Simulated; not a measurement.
**C₃H₆BClO: single-point calculation**

System: C₃H₆BClO, SMILES CC1(Cl)CBO1.
Method: UKS B2PLYP/def2-SVP.

The geometry comes from this level: PBE0-D4/def2-TZVP.

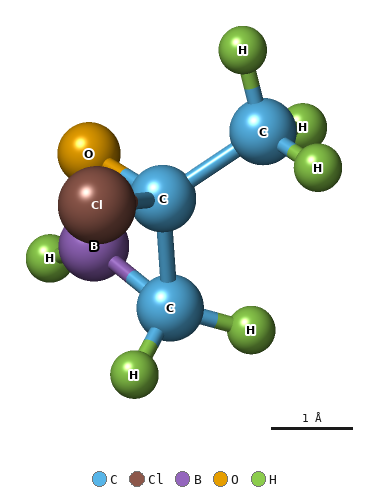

Fig. 1: The structure as given in the input (ball-and-stick view, seen at a tilt).

**The input**
```yaml
crystal:
  periodic: [false, false, false]
  atoms:
    - {symbol: C, position_ang: [-0.273601, -1.509516, 0.002246]}
    - {symbol: C, position_ang: [0.300174, -0.180211, 0.400614]}
    - {symbol: Cl, position_ang: [0.947442, -0.284508, 2.065654]}
    - {symbol: C, position_ang: [-0.537647, 1.080431, 0.138756]}
    - {symbol: B, position_ang: [0.663749, 1.351319, -0.843064]}
    - {symbol: O, position_ang: [1.357116, 0.223120, -0.495493]}
    - {symbol: H, position_ang: [0.499162, -2.277883, 0.036109]}
    - {symbol: H, position_ang: [-0.666244, -1.445440, -1.015263]}
    - {symbol: H, position_ang: [-1.081493, -1.785671, 0.680028]}
    - {symbol: H, position_ang: [-0.622294, 1.743392, 0.998419]}
    - {symbol: H, position_ang: [-1.529863, 0.890324, -0.271879]}
    - {symbol: H, position_ang: [1.020501, 2.139442, -1.662129]}
basis:
  gaussian: {orbitals: def2-SVP}
magnetization: {spin_polarized: true, initial_magnetization: 0}
hamiltonian: {xc: {name: B2PLYP}}
```

Hardware: 4 threads of Arm Neoverse V2, 23 GiB of memory available, shared host.

Launched with:
```bash
dft run in.yaml --threads 4 --pin off --events-out ev --progress --plain --max-ram 10444MiB
```

**Log**
```
Functional definition: B2PLYP
  name "B2PLYP"
  cite "Grimme, J. Chem. Phys. 124, 034108 (2006) doi:10.1063/1.2148954"
  cite "Becke, Phys. Rev. A 38, 3098 (1988) doi:10.1103/PhysRevA.38.3098"
  cite "Lee, Yang & Parr, Phys. Rev. B 37, 785 (1988) doi:10.1103/PhysRevB.37.785"
  parameter a = 0.53
  parameter c = 0.27
  exchange = (1 - a)*b88_x + a*exact_x
  correlation = (1 - c)*lyp_c + c*(mp2_os + mp2_ss)
1178 factors; integrals over basis functions are off by at most 1.3e-3 eV
mean field evaluation 1: about -18424.6518 eV, gradient 3.3e1 eV
mean field evaluation 2: about -18424.7435 eV, gradient 3.3e1 eV
mean field evaluation 4: about -18429.3099 eV, gradient 5.1e0 eV
mean field evaluation 8: about -18429.4099 eV, gradient 5.5e-2 eV
mean field evaluation 16: about -18429.4100 eV, gradient 2.4e-5 eV
mean field -18429.40995403 eV, -677.2683239079 hartree, gradient 6.3e-6 eV, S^2 0.000000; 0 other end points of the search recorded, 0 dependent functions left out
10 core orbitals not correlated: weight in the atoms' cores, before any rotation towards them, 1.000 or more for the frozen orbitals, at most 0.000 for the correlated occupied ones
reference -18429.41011745 eV, -677.2683299133 hartree; 17, 17 occupied and 91, 91 virtual orbitals, 1178 factors
second order -27.19994983 eV of doubles, -0.00000000 eV of singles
Total energy: -18436.75410390 eV, -677.5382164376 hartree
```

**Results in brief**

- outcome: converged
- total energy: −18436.7541 eV
- mean-field energy: −18429.4101 eV
- SCF solution under orbital rotations: stable
- wall time: 2.5 s (CPU time 9.3 s)
- peak memory: 0.51 GiB
